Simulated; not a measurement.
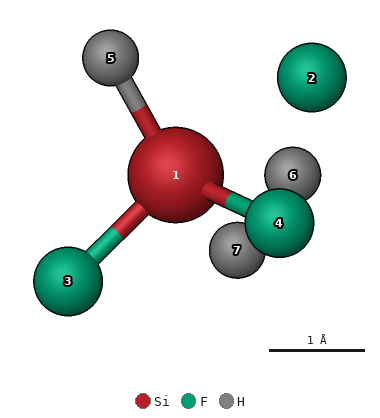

Fig. 1: The structure as given in the input (ball-and-stick view, seen at a tilt; atoms are numbered from 1 in the order of the input).

# Run report: SiH₃F₃, geometry relaxation

The run: geometry relaxation of SiH₃F₃. Method and program: RKS PBE0-D4/def2-SVP.

The input holds or restrains some coordinates. Figures and captions count atoms from 1; the log counts them from 0 in places.

What the program printed:
```
Functional definition: PBE0
  name "PBE0"
  cite "Adamo & Barone, J. Chem. Phys. 110, 6158 (1999) doi:10.1063/1.478522"
  cite "Perdew, Burke & Ernzerhof, Phys. Rev. Lett. 77, 3865 (1996) doi:10.1103/PhysRevLett.77.3865"
  parent pbe
  parameter a = 0.25
  parameter kappa = 0.804
  parameter beta = 0.06672455060314922
  exchange = (1 - a)*pbe_x(kappa = kappa, mu = beta*pi^2/3) + a*exact_x
  correlation = pbe_c(beta = beta)
750 factors; integrals over basis functions are off by at most 3.4e-4 eV
mean field evaluation 1: about -16055.1633 eV, gradient 4.6e1 eV
mean field evaluation 2: about -16050.4545 eV, gradient 7.2e1 eV
mean field evaluation 4: about -16058.3811 eV, gradient 2.4e0 eV
mean field evaluation 8: about -16058.3990 eV, gradient 8.1e-2 eV
mean field -16058.39901147 eV, -590.1352788979 hartree, gradient 5.8e-5 eV, S^2 0.000000; 0 other end points of the search recorded, 0 dependent functions left out
the calculation of the forces begins
reference -16058.39903086 eV, -590.1352796103 hartree; 22, 22 occupied and 53, 53 virtual orbitals, 750 factors
relax step   1: F+E_penalty+E_count = -16058.48172359 eV  Δ(F+E_penalty+E_count) = +0.000e0 eV  max|allowed force component| = 8.086e-1 eV/Å  Δτ_max = 0.0000 Å  (23 SCF iters, accepted)
  distance Si 0 - H 6 held at 1.873112 Å   reaction = +1.3949e0 eV/Å
  distance F 1 - H 5 held at 1.209225 Å   reaction = +3.1000e-1 eV/Å
  distance Si 0 - F 1 held at 1.999792 Å   reaction = +1.0667e0 eV/Å
  distance H 5 - H 6 held at 0.982341 Å   reaction = -3.6436e-1 eV/Å
these checks for a lower state are left out or cut short: starts, cluster_reference, orbital_swaps, neighbouring_geometries, increment
750 factors; integrals over basis functions are off by at most 3.4e-4 eV
mean field evaluation 16: about -16058.5557 eV, gradient 2.0e-1 eV
mean field -16058.56556588 eV, -590.1413996593 hartree, gradient 1.6e-5 eV, S^2 0.000000; 0 other end points of the search recorded, 0 dependent functions left out
the calculation of the forces begins
reference -16058.56558492 eV, -590.1414003591 hartree; 22, 22 occupied and 53, 53 virtual orbitals, 750 factors
relax step   2: F+E_penalty+E_count = -16058.64710751 eV  Δ(F+E_penalty+E_count) = -1.654e-1 eV  max|allowed force component| = 2.080e-1 eV/Å  Δτ_max = 0.1321 Å  (27 SCF iters, accepted)
  distance Si 0 - H 6 held at 1.873112 Å   reaction = +9.9067e-1 eV/Å
  distance F 1 - H 5 held at 1.209225 Å   reaction = +2.4247e-3 eV/Å
  distance Si 0 - F 1 held at 1.999792 Å   reaction = +1.1751e0 eV/Å
  distance H 5 - H 6 held at 0.982341 Å   reaction = -6.2528e-2 eV/Å
these checks for a lower state are left out or cut short: starts, cluster_reference, orbital_swaps, neighbouring_geometries, increment
750 factors; integrals over basis functions are off by at most 3.4e-4 eV
mean field -16058.57512201 eV, -590.1417508406 hartree, gradient 6.1e-6 eV, S^2 0.000000; 0 other end points of the search recorded, 0 dependent functions left out
the calculation of the forces begins
reference -16058.57514115 eV, -590.1417515441 hartree; 22, 22 occupied and 53, 53 virtual orbitals, 750 factors
relax step   3: F+E_penalty+E_count = -16058.65670291 eV  Δ(F+E_penalty+E_count) = -9.595e-3 eV  max|allowed force component| = 1.178e-1 eV/Å  Δτ_max = 0.0427 Å  (27 SCF iters, accepted)
  distance Si 0 - H 6 held at 1.873112 Å   reaction = +1.0076e0 eV/Å
  distance F 1 - H 5 held at 1.209225 Å   reaction = -6.2184e-2 eV/Å
  distance Si 0 - F 1 held at 1.999792 Å   reaction = +1.1964e0 eV/Å
  distance H 5 - H 6 held at 0.982341 Å   reaction = -2.6635e-2 eV/Å
these checks for a lower state are left out or cut short: starts, cluster_reference, orbital_swaps, neighbouring_geometries, increment
750 factors; integrals over basis functions are off by at most 3.4e-4 eV
mean field evaluation 32: about -16058.5781 eV, gradient 1.7e-5 eV
mean field -16058.57814157 eV, -590.1418618074 hartree, gradient 7.7e-6 eV, S^2 0.000000; 0 other end points of the search recorded, 0 dependent functions left out
the calculation of the forces begins
reference -16058.57816068 eV, -590.1418625099 hartree; 22, 22 occupied and 53, 53 virtual orbitals, 750 factors
relax step   4: F+E_penalty+E_count = -16058.65972113 eV  Δ(F+E_penalty+E_count) = -3.018e-3 eV  max|allowed force component| = 3.481e-2 eV/Å  Δτ_max = 0.0185 Å  (27 SCF iters, accepted)
```

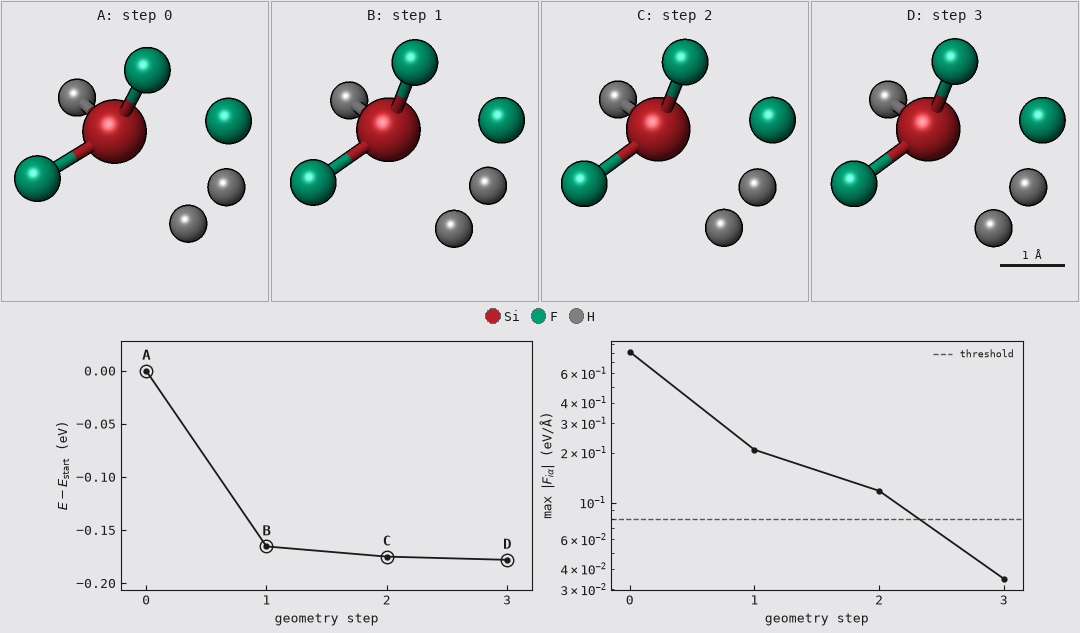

Fig. 2: Frames of the restrained relaxation (ball-and-stick view, seen at a tilt) above the curves, on which the letters mark them (the first geometry is step 0 here and step 1 in the log).

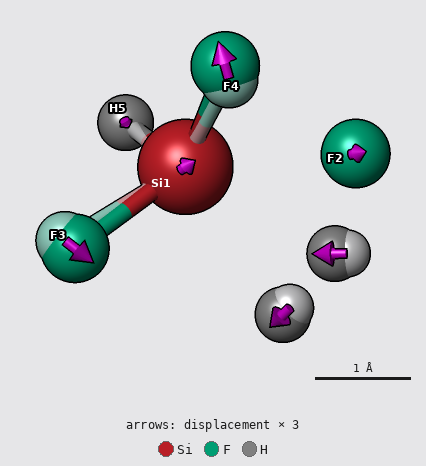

Fig. 3: Start (faint) and end (solid) with the displacements as pink arrows, magnified 3 times (ball-and-stick view, seen at a tilt). The two geometries are laid on each other by the best rigid fit. After 3 geometry steps the energy has fallen by 0.178 eV. Largest force component left free by the constraints: 0.81 eV/Å at the start, 0.035 eV/Å at the end. F4 moves most after the best rigid fit: 0.14 Å. By element the largest moves are F 0.14 Å, H 0.13 Å, Si 0.08 Å. Among the contacts that change: Si1–H5 1.427 → 1.466 Å, Si1–F4 1.579 → 1.600 Å, Si1–F3 1.603 → 1.614 Å. Among the angles that change: F3–Si1–F4 101.0° → 103.3°. (Atoms are counted from 1 in the order of the input.)

```
  distance Si 0 - H 6 held at 1.873112 Å   reaction = +1.0104e0 eV/Å
  distance F 1 - H 5 held at 1.209225 Å   reaction = -2.8973e-2 eV/Å
  distance Si 0 - F 1 held at 1.999792 Å   reaction = +1.1678e0 eV/Å
  distance H 5 - H 6 held at 0.982341 Å   reaction = -4.1144e-2 eV/Å
750 factors; integrals over basis functions are off by at most 3.4e-4 eV
mean field -16058.57814157 eV, -590.1418618074 hartree, gradient 7.7e-6 eV, S^2 0.000000; 1 other end points of the search recorded, 0 dependent functions left out
the calculation of the forces begins
reference -16058.57816068 eV, -590.1418625099 hartree; 22, 22 occupied and 53, 53 virtual orbitals, 750 factors
Total energy: -16058.65974025 eV, -590.1448605037 hartree
Atom 0 at    -0.177036     0.412650    -0.210355 Å, force     0.852864    -1.422289     0.744201 eV/Å
Atom 1 at     1.399141    -0.331287     0.770151 Å, force    -0.901924     0.449116    -0.559330 eV/Å
Atom 2 at    -1.536313     0.223214    -1.060327 Å, force    -0.023487    -0.023579    -0.030188 eV/Å
Atom 3 at    -0.666616     1.197861     1.095046 Å, force     0.034811     0.014279     0.000459 eV/Å
Atom 4 at     0.732881     1.070594    -1.153451 Å, force    -0.010105     0.006818     0.013933 eV/Å
Atom 5 at     0.546791    -1.138878     0.481149 Å, force     0.011302    -0.010888     0.019464 eV/Å
Atom 6 at    -0.298848    -1.434153     0.077786 Å, force     0.036539     0.986543    -0.188539 eV/Å
Dipole moment:     0.089039    -0.124202    -0.219619 e Å
```

Trajectory as extended XYZ (Å, eV, eV/Å), 4 frames, from step=1 to step=4:
```
7
Properties=species:S:1:pos:R:3:forces:R:3 step=1 energy=-16058.48172
Si   -0.1815    0.4050   -0.2865    0.6821  -2.1691   1.6232
F     1.4017   -0.3156    0.7001   -0.6065  -0.0060  -0.4607
F    -1.5535    0.3442   -1.1139   -0.1448  -0.3818  -0.4243
F    -0.6724    1.0595    1.0645   -0.2158   0.6722   0.8086
H     0.7168    1.1066   -1.1450    0.5205   0.3311  -0.6262
H     0.5796   -1.1959    0.5931    0.1897   0.9455  -0.2822
H    -0.2907   -1.4038    0.1877   -0.4252   0.6081  -0.6383
7
Properties=species:S:1:pos:R:3:forces:R:3 step=2 energy=-16058.64711
Si   -0.1820    0.4032   -0.2074    1.0092  -1.2971   0.5935
F     1.4159   -0.3271    0.7479   -1.0274   0.4127  -0.4172
F    -1.5342    0.2472   -1.0640   -0.2080  -0.1482  -0.1225
F    -0.6777    1.1859    1.0930    0.0510   0.0366   0.1658
H     0.7338    1.0512   -1.1436    0.0399   0.0731  -0.0663
H     0.5327   -1.1148    0.4999    0.1929  -0.1806  -0.0323
H    -0.2885   -1.4456    0.0742   -0.0576   1.1036  -0.1210
7
Properties=species:S:1:pos:R:3:forces:R:3 step=3 energy=-16058.65670
Si   -0.1738    0.4123   -0.2122    0.8422  -1.3965   0.8265
F     1.3993   -0.3305    0.7740   -0.8709   0.4661  -0.6306
F    -1.5321    0.2222   -1.0605   -0.0654  -0.0279  -0.0881
F    -0.6695    1.1884    1.0962    0.0452   0.0489  -0.0007
H     0.7350    1.0728   -1.1564   -0.0164  -0.0081   0.0368
H     0.5500   -1.1343    0.4661   -0.0372  -0.0738   0.1120
H    -0.3090   -1.4309    0.0929    0.1025   0.9914  -0.2559
7
Properties=species:S:1:pos:R:3:forces:R:3 step=4 energy=-16058.65972
Si   -0.1770    0.4127   -0.2104    0.8529  -1.4223   0.7442
F     1.3991   -0.3313    0.7702   -0.9019   0.4491  -0.5593
F    -1.5363    0.2232   -1.0603   -0.0235  -0.0236  -0.0302
F    -0.6666    1.1979    1.0950    0.0348   0.0143   0.0005
H     0.7329    1.0706   -1.1535   -0.0101   0.0068   0.0139
H     0.5468   -1.1389    0.4811    0.0113  -0.0109   0.0195
H    -0.2988   -1.4342    0.0778    0.0365   0.9865  -0.1885
```

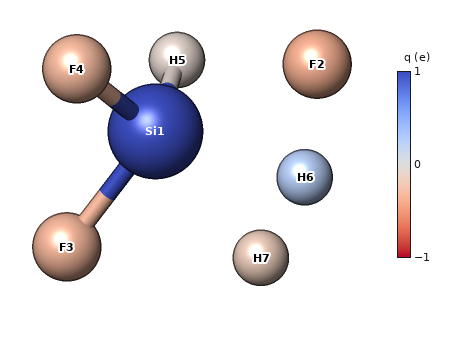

Fig. 4: Mulliken charges, as the colour of each atom (ball-and-stick view, seen at a tilt; atoms are numbered from 1 in the order of the input). By element: Si +0.99, F −0.37 to −0.31 and H −0.16 to +0.25 e.

This output came from the following input.

The input:
```yaml
crystal:
  periodic: [false, false, false]
  atoms:
    - {symbol: Si, position_ang: [-0.181500, 0.405000, -0.286500]}
    - {symbol: F, position_ang: [1.401700, -0.315600, 0.700100]}
    - {symbol: F, position_ang: [-1.553500, 0.344200, -1.113900]}
    - {symbol: F, position_ang: [-0.672400, 1.059500, 1.064500]}
    - {symbol: H, position_ang: [0.716800, 1.106600, -1.145000]}
    - {symbol: H, position_ang: [0.579600, -1.195900, 0.593100]}
    - {symbol: H, position_ang: [-0.290700, -1.403800, 0.187700]}
basis:
  gaussian: {orbitals: def2-SVP}
hamiltonian: {xc: pbe0, dispersion: d4}
relax: {f_tol: 0.08, max_steps: 120, escape_saddle: false, constraints: [{distance: [0, 6]}, {distance: [1, 5]}, {distance: [0, 1]}, {distance: [5, 6]}]}
```

Launch command:
```bash
dft run in.yaml --threads 2 --pin off --events-out ev --progress --plain --max-ram 4352MiB
```

Summary:

| quantity | value |
| --- | --- |
| outcome | converged under the restraints of the input |
| total energy | −16058.6597 eV |
| mean-field energy | −16058.5782 eV |
| dispersion energy | −0.0816 eV |
| SCF solution under orbital rotations | stable |
| largest force (length of the vector) at the end, held atoms and coordinates included | 1.818 eV/Å |
| dipole moment | 1.29 D |
| hardware | 2 CPU threads, shared host |
| wall time | 5.5 s (CPU time 10 s) |
| peak memory | 0.14 GiB |
